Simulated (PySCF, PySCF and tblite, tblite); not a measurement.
# C₄H₁₀O: conformers and averaged spectra, part 2 of 2

PySCF and tblite. Atoms count from 0. Earlier steps stand in the parts before.

## Step 8: Couplings, conformer 2: B3LYP/6-31G*+pcJ-1

What the job is given:

```
{"job": {"xc": "B3LYP", "basis": {"default": "6-31G*", "H": "pcJ-1"}, "nuclei": ["H", "F", "P", "Si", "B"], "kind": "j"}, "charge": 0, "multiplicity": 1}
C      1.763255    -0.304288     0.464331
O      0.591269    -0.059683     1.202681
C     -0.606774     0.130559     0.465913
C     -1.022243    -1.108443    -0.332251
C     -0.567606     1.370538    -0.431763
H      2.015381     0.530003    -0.198406
H      1.694893    -1.224092    -0.125680
H      2.555188    -0.418338     1.202978
H     -1.342784     0.297604     1.262149
H     -0.960709    -1.993569     0.296419
H     -2.046886    -0.992837    -0.674568
H     -0.384214    -1.247396    -1.202212
H     -1.571980     1.600785    -0.776351
H     -0.185114     2.221502     0.126821
H      0.063911     1.205642    -1.301973
```

Output:

```text
coarse grid: 11632 points
cycle   1  E = -233.6187933013  dE =  3.275e-01  |g| = 6.464e-01  |ddm| = 2.942e+00
cycle   2  E = -233.5325954613  dE =  8.620e-02  |g| = 9.307e-01  |ddm| = 1.482e+00
cycle   3  E = -233.7078832368  dE = -1.753e-01  |g| = 1.108e-01  |ddm| = 9.767e-01
cycle   4  E = -233.7102123863  dE = -2.329e-03  |g| = 3.416e-02  |ddm| = 1.015e-01
cycle   5  E = -233.7104836391  dE = -2.713e-04  |g| = 5.414e-03  |ddm| = 3.053e-02
cycle   6  E = -233.7104897896  dE = -6.151e-06  |g| = 1.223e-03  |ddm| = 5.581e-03
final grid: 109760 points
cycle   7  E = -233.6707027241  dE = -3.760e-05  |g| = 7.736e-03  |ddm| = 1.984e-02
cycle   8  E = -233.6706937033  dE =  9.021e-06  |g| = 9.991e-03  |ddm| = 1.402e-02
cycle   9  E = -233.6707175601  dE = -2.386e-05  |g| = 1.058e-03  |ddm| = 7.984e-03
cycle  10  E = -233.6707177696  dE = -2.095e-07  |g| = 2.221e-04  |ddm| = 1.075e-03
cycle  11  E = -233.6707177789  dE = -9.300e-09  |g| = 4.338e-05  |ddm| = 2.124e-04
cycle  12  E = -233.6707177793  dE = -3.655e-10  |g| = 1.757e-05  |ddm| = 4.546e-05
converged SCF energy = -233.6707177793

Indirect spin-spin couplings (Hz)
  i      j    bonds     total        FC       PSO       DSO        SD
  5 H    6 H    2     -7.719    -7.197     1.805    -2.326         -
  5 H    7 H    2    -12.577   -12.002     1.916    -2.490         -
  5 H    8 H    4     -1.249    -0.599     1.319    -1.970         -
  5 H    9 H    5     -0.387     0.019     0.895    -1.301         -
  5 H   10 H    5     -0.505    -0.110     0.883    -1.278         -
  5 H   12 H    5     -0.565    -0.237     0.785    -1.113         -
  5 H   13 H    5      0.222    -0.067    -0.700     0.989         -
  5 H   14 H    5      0.599    -0.100    -1.674     2.374         -
  6 H    7 H    2    -12.569   -11.995     1.916    -2.491         -
  6 H    8 H    4     -1.248    -0.598     1.319    -1.970         -
  6 H    9 H    5      0.222    -0.066    -0.697     0.984         -
  6 H   10 H    5     -0.564    -0.236     0.784    -1.112         -
  6 H   11 H    5      0.599    -0.100    -1.674     2.374         -
  6 H   12 H    5     -0.506    -0.111     0.885    -1.281         -
  6 H   13 H    5     -0.388     0.019     0.895    -1.302         -
  7 H    8 H    4     -1.241    -0.649     1.391    -1.983         -
  7 H    9 H    5     -0.227     0.069     0.586    -0.881         -
  7 H   10 H    5     -0.687    -0.170     1.155    -1.672         -
  7 H   11 H    5     -0.347     0.016     0.780    -1.143         -
  7 H   12 H    5     -0.686    -0.169     1.155    -1.671         -
  7 H   13 H    5     -0.225     0.069     0.583    -0.877         -
  7 H   14 H    5     -0.346     0.017     0.779    -1.142         -
  8 H    9 H    3      2.819     2.916     0.344    -0.441         -
  8 H   10 H    3      4.055     4.014     0.129    -0.088         -
  8 H   11 H    3     12.747    13.687     1.836    -2.777         -
  8 H   12 H    3      4.082     4.040     0.126    -0.083         -
  8 H   13 H    3      2.797     2.895     0.346    -0.444         -
  8 H   14 H    3     12.740    13.681     1.835    -2.776         -
  9 H   10 H    2    -14.613   -14.125     2.122    -2.610         -
  9 H   11 H    2    -12.505   -12.059     2.023    -2.468         -
  9 H   13 H    4      3.247     3.806     1.328    -1.887         -
  9 H   14 H    4     -0.582    -0.105     1.072    -1.549         -
 10 H   11 H    2    -14.398   -13.968     2.054    -2.484         -
 10 H   12 H    4      0.937     0.630    -0.734     1.041         -
 10 H   14 H    4     -0.386    -0.217     0.382    -0.551         -
 11 H   12 H    4     -0.388    -0.217     0.387    -0.558         -
 11 H   13 H    4     -0.585    -0.108     1.071    -1.548         -
 12 H   13 H    2    -14.613   -14.125     2.122    -2.610         -
 12 H   14 H    2    -14.380   -13.949     2.054    -2.486         -
 13 H   14 H    2    -12.495   -12.050     2.023    -2.469         -
```

Wall time 14 s (1 thread of Arm Neoverse V1, shared host); peak memory 0.78 GiB.

In short: HOMO -6.73 eV, LUMO 1.28 eV; dipole 1.18 D.

## Step 9: The ensemble: properties at B3LYP/pcSseg-1 in chloroform

What the job is given:

```
{"job": {"study": "conf", "smiles": "COC(C)C", "search": {"seed": 2641, "n_embed": 60, "ff_keep": 14, "window": 3.0, "nmax": 10, "temps": [180, 230, 298.15, 330, 400], "t_ref": 298.15, "order": 0.001}, "level": {"nmr": {"xc": "B3LYP", "basis": "pcSseg-1", "solvent": "chloroform"}, "sp": {"xc": "CAM-B3LYP", "basis": "def2-TZVP", "solvent": "chloroform"}, "j": {"xc": "B3LYP", "basis": {"default": "6-31G*", "H": "pcJ-1"}, "nuclei": ["H", "F", "P", "Si", "B"]}}, "kind": "conf"}, "charge": 0, "multiplicity": 1}
C      1.947553    -0.103113     0.577733
O      0.640808    -0.606659     0.641548
C     -0.224212    -0.171855    -0.395158
C     -0.658920     1.285620    -0.220217
C     -1.432587    -1.103011    -0.372144
H      2.516576    -0.632565     1.340204
H      1.990112     0.972283     0.785499
H      2.398064    -0.289294    -0.406153
H      0.299791    -0.275336    -1.362228
H      0.191114     1.960424    -0.285923
H     -1.368965     1.552393    -0.998077
H     -1.132080     1.412341     0.750533
H     -1.106538    -2.134161    -0.475260
H     -1.952882    -0.999792     0.575986
H     -2.112247    -0.859286    -1.183744
```

Output:

```text
conformer  sym    E(xTB)   E(DFT)   G(298.15 K)  weight  dipole/D
    1     C1      0.000    0.000    0.000   0.9885    1.569
    2     Cs      0.341    1.886    2.639   0.0115    1.623

mean shielding (ppm) by class
class atoms           180 K      230 K   298.15 K      330 K      400 K
  0 C  0            122.336    122.365    122.436     122.48    122.589
  1 O  1             282.54    282.567    282.634    282.675    282.778
  2 C  2            102.029    102.043    102.078    102.099    102.152
  3 C  3,4          158.272    158.279    158.295    158.305    158.329
  4 H  5,6,7         28.168     28.168      28.17     28.171     28.173
  5 H  8             28.335     28.333     28.327     28.324     28.316
  6 H  9,10,11       30.655     30.654     30.653     30.653     30.652
```

The search (ETKDG and KDG, MMFF94s, GFN2-xTB) embedded 60 structures, kept 2 distinct ones after the force field and 2 after xTB; 2 were carried on (window 3.0 kcal/mol at the search's own energies). Energies: CAM-B3LYP/def2-TZVP in chloroform with D3(BJ).

The conformers at 298 K:

```tsv
no.	group	mirror pair	ΔE xTB	ΔE DFT	ΔG	weight (%)	μ (D)	C0–O1–C2–C3 (°)	A, B, C (GHz)
1	C1	yes	0.00	0.00	0.00	98.9	1.57	-74	7.66, 3.79, 2.82
2	Cs	no	0.34	1.89	2.64	1.1	1.62	64	6.49, 4.16, 3.26
```

Energies in kcal/mol. ΔG holds xTB vibrations and rotation, symmetry numbers and mirror pairs.

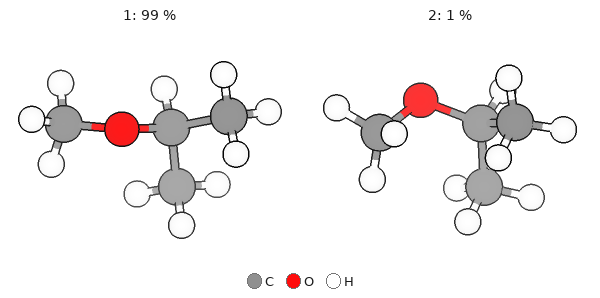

Conformers, most populated first.

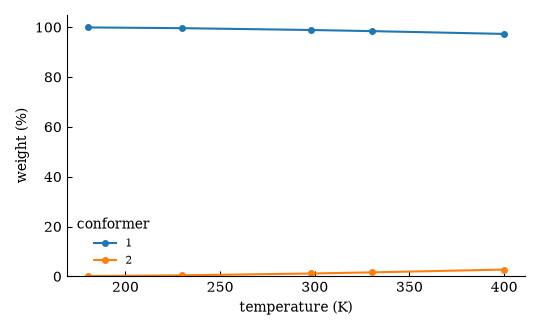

Weights against temperature.

Other ways of weighting, at the same temperature:

```tsv
scheme	1	2	mean μ (D)
DFT free energy	99	1	1.57
DFT energy, symmetry counted	98	2	1.57
DFT energy alone	96	4	1.57
xTB energy, symmetry counted	78	22	1.58
xTB free energy	86	14	1.58
lowest conformer only	100	0	1.57
equal weights	50	50	1.60
conformers found from three starts alone	100	0	1.57
```

Shifts against references run at the same level (13C TMS 182.6, 1H TMS 31.81 ppm of shielding), by class of atoms, at 298 K:

```tsv
atoms	environment	no. 1	no. 2	average	measured
C2	sp3 CH bonded to O	80.5	75.8	80.5	72.6
C0	methyl carbon bonded to O	60.2	50.5	60.1	54.9
C3, C4	methyl carbon	24.3	22.1	24.3	21.4
H5, H6, H7	hydrogen on a methyl carbon bonded to O	3.65	3.45	3.64	–
H8	hydrogen on an sp3 CH bonded to O	3.48	4.18	3.49	–
H9, H10, H11 and 3 more	hydrogen on a methyl carbon	1.16	1.27	1.16	–
O1	ether oxygen	282.5 (σ)	291.7 (σ)	282.6 (σ)	–
```

Measured: solution, not stated per compound (mostly CDCl3 or CCl4); Pretsch, Buehlmann, Badertscher, Structure Determination of Organic Compounds, 4th ed. (2009).

Couplings (Hz, B3LYP/6-31G*+pcJ-1; one pair named for each class), from conformers that hold 100 % of the weight:

```tsv
pair	bonds	no. 1	no. 2	average
H9–H10	2	-13.7	-13.8	-13.7
H5–H6	2	-10.9	-11.0	-10.9
H8–H9	3	6.0	6.5	6.0
```

Effective distances for nuclear Overhauser effects, ⟨r⁻⁶⟩^(−1/6) over all pairs of two classes (Å): H8···H9 2.61; H5···H8 2.66; H5···H9 3.43.

## Step 10: What came out

This closing draws on all 2 parts.

| quantity | value |
| --- | --- |
| conformers | 2; the first in weight is no. 1 (C1), 99 % at 298 K |
| root-mean-square dipole | 1.57 D |
| averaged 13C shifts (B3LYP/pcSseg-1 in chloroform) | 80.5, 60.1, 24.3 ppm |
| averaged 1H shifts (B3LYP/pcSseg-1 in chloroform) | 3.64, 3.49, 1.16 ppm |

**Reading.** Conformer 1 leads with 99 % at 298 K, and its share goes from 100 % at 180 K to 97 % at 400 K. Against 3 measured 13C shifts the average misses by 5.3 ppm, the leading conformer alone by 5.4 ppm. Vibration is missing from the shifts, so part of that gap is not the functional's.
